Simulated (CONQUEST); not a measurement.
## SbAs: 7 runs along one coordinate

System: SbAs (R3m, 12 atoms in the cell).
Method: Kohn-Sham DFT of a periodic cell, PBEsol, PseudoDojo NC PBEsol, no spin polarisation (CONQUEST 1.3).

The 7 runs differ only in the geometry, by an even scaling of the cell at fixed fractional positions. The structure derives from a Materials Project entry.

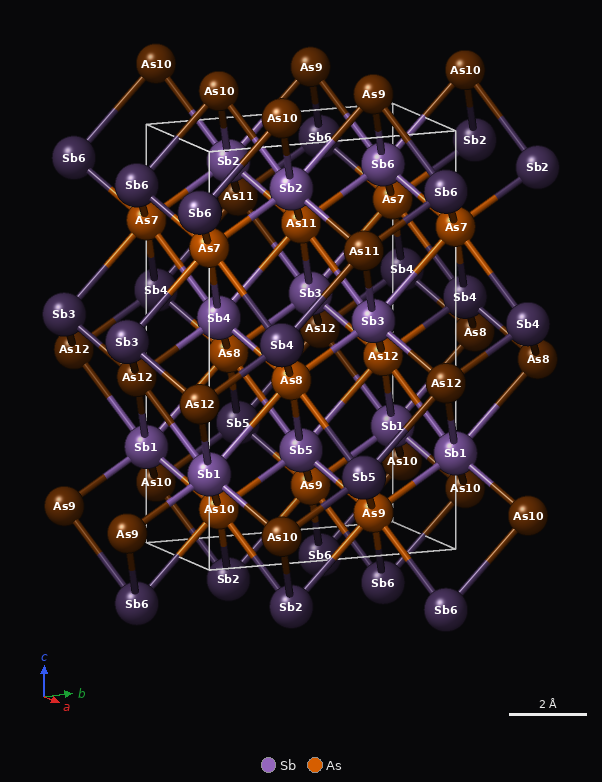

Figure 1. The structure of run 4 (ball-and-stick view of the cell of the calculation, seen slightly off an axis; neighbours outside the cell are drawn fainter; atoms are numbered from 1 in the order of the input).

## Input of run 4
```
IO.Title SbAs
IO.Coordinates coords.dat
IO.FractionalAtomicCoords T
IO.Iprint 2
IO.Iprint_init 1
General.NumberOfSpecies 2
General.PseudopotentialType hamann
AtomMove.TypeOfRun static
AtomMove.FullStress T
Grid.PointsAlongX 40
Grid.PointsAlongY 72
Grid.PointsAlongZ 108
DM.SolutionMethod diagon
Diag.MPMesh T
Diag.GammaCentred T
Diag.MPMeshX 6
Diag.MPMeshY 3
Diag.MPMeshZ 2
Diag.kT 0.00183747
minE.SCTolerance 1e-6
SC.MaxIters 100
IO.AtomChargeOutput T
%block ChemicalSpeciesLabel
1 121.750 Sb
2 74.920 As
%endblock
```

Command:
```bash
OMP_NUM_THREADS=1 Conquest
```

Lattice vectors (Å) and fractional positions of run 4:
```
   4.065428    0.000000    0.000000
   0.000000    7.041528    0.000000
   0.000000    0.000000   11.149783
Sb  0.000000  0.000000  0.229098
Sb  0.000000  0.333333  0.895765
Sb  0.000000  0.666667  0.562432
Sb  0.500000  0.166667  0.562432
Sb  0.500000  0.500000  0.229098
Sb  0.500000  0.833333  0.895765
As  0.000000  0.000000  0.770900
As  0.000000  0.333333  0.437566
As  0.000000  0.666667  0.104233
As  0.500000  0.166667  0.104233
As  0.500000  0.500000  0.770900
As  0.500000  0.833333  0.437566
```

Run 5 has the same physical settings and fractional positions; its lattice vectors (Å) are:
```
   4.092352    0.000000    0.000000
   0.000000    7.088162    0.000000
   0.000000    0.000000   11.223625
```

## Results, with one run withheld

| run | volume per atom (Å³) | free energy per atom, from the lowest run given (meV) | pressure (GPa) |
| --- | --- | --- | --- |
| 1 | 25.003 | 15.85 | 3.96 |
| 2 | 25.535 | 5.51 | 2.27 |
| 3 | 26.067 | 0.25 | 0.80 |
| 4 | 26.599 | 0.00 | −0.59 |
| 5 | 27.131 | ? | ? |
| 6 | 27.663 | 11.44 | −2.80 |
| 7 | 28.194 | 22.33 | −3.82 |

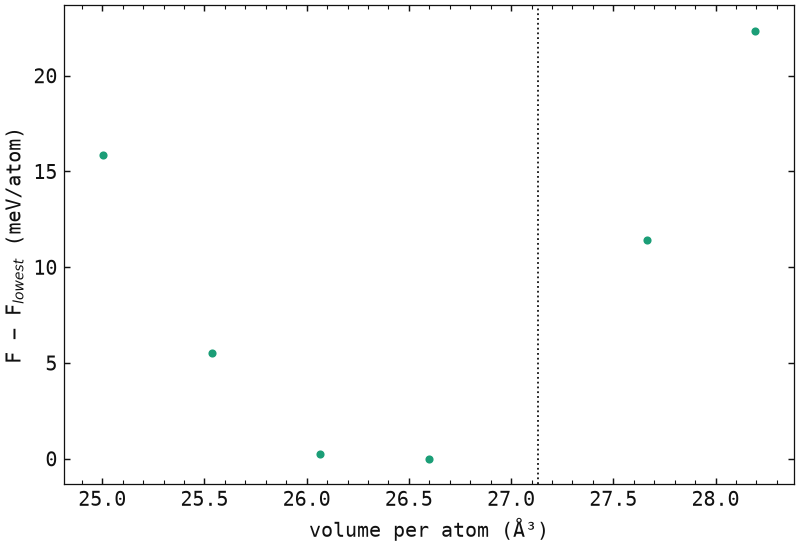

Figure 2. Free energy per atom of the runs given; the dotted line marks run 5.

Estimate the energy of run 5 from the others.

A cubic polynomial in V^(−2/3) (the Birch–Murnaghan form), fitted to the 6 runs given, misses them by at most 0.08 meV per atom. With x = V^(−2/3) − 0.11259 Å⁻², it reads F = −0.34587 − 524.49 x + 9.5752e+05 x² + 3.5093e+06 x³ (meV per atom). At run 5 it gives 3.83 meV per atom, and the run itself gives 3.90. The slope of the fit gives a pressure −dF/dV of −1.75 GPa there, and the run prints −1.75 GPa. The fit has its minimum at 26.374 Å³ per atom, where V d²F/dV² gives 66.1 GPa. Cell shape and fractional positions are held, so this is the stiffness under even scaling; the relaxed bulk modulus wasn't computed.

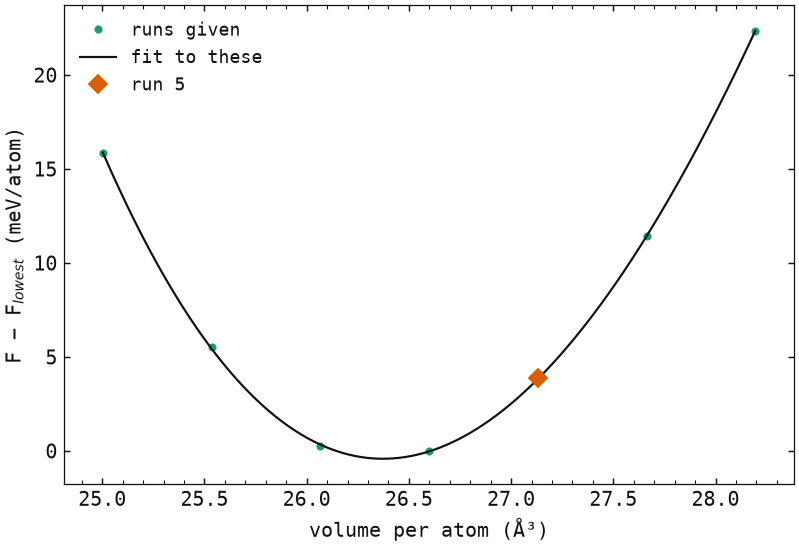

Figure 3. The fit and the withheld run.

## Some lines of the output (run 5)
```
[...]
          DFT Total Energy                 :     -1180.145987816400975 Ha
          Free Energy (E-TS)               :     -1180.169069322392033 Ha
          DFT Total Energy                 :     -1180.162248946435739 Ha
          Free Energy (E-TS)               :     -1180.166637047340828 Ha
          DFT Total Energy                 :     -1180.164591051416664 Ha
          Free Energy (E-TS)               :     -1180.165938223970670 Ha
          DFT Total Energy                 :     -1180.165561628389696 Ha
          Free Energy (E-TS)               :     -1180.165930600710453 Ha
          DFT Total Energy                 :     -1180.165566120810126 Ha
          Free Energy (E-TS)               :     -1180.165930157019147 Ha
          DFT Total Energy                 :     -1180.165566040694102 Ha
      | Free Energy as E-TS      =     -1180.165930157019147 Ha
      |* DFT total energy        =     -1180.165566040694102 Ha
    force: Average pressure:     -1.74971894 GPa
```

Notes: With a small basis of atomic orbitals these values can differ much from converged plane-wave results.

Cost: 7 timed runs behind this (PBEsol equation of state) took 2.2 to 2.4 min of wall time each (median 2.3 min), on one thread of Intel Xeon Platinum 8259CL (Skylake/Cascade Lake). The hosts were shared with other jobs, which can slow a run.
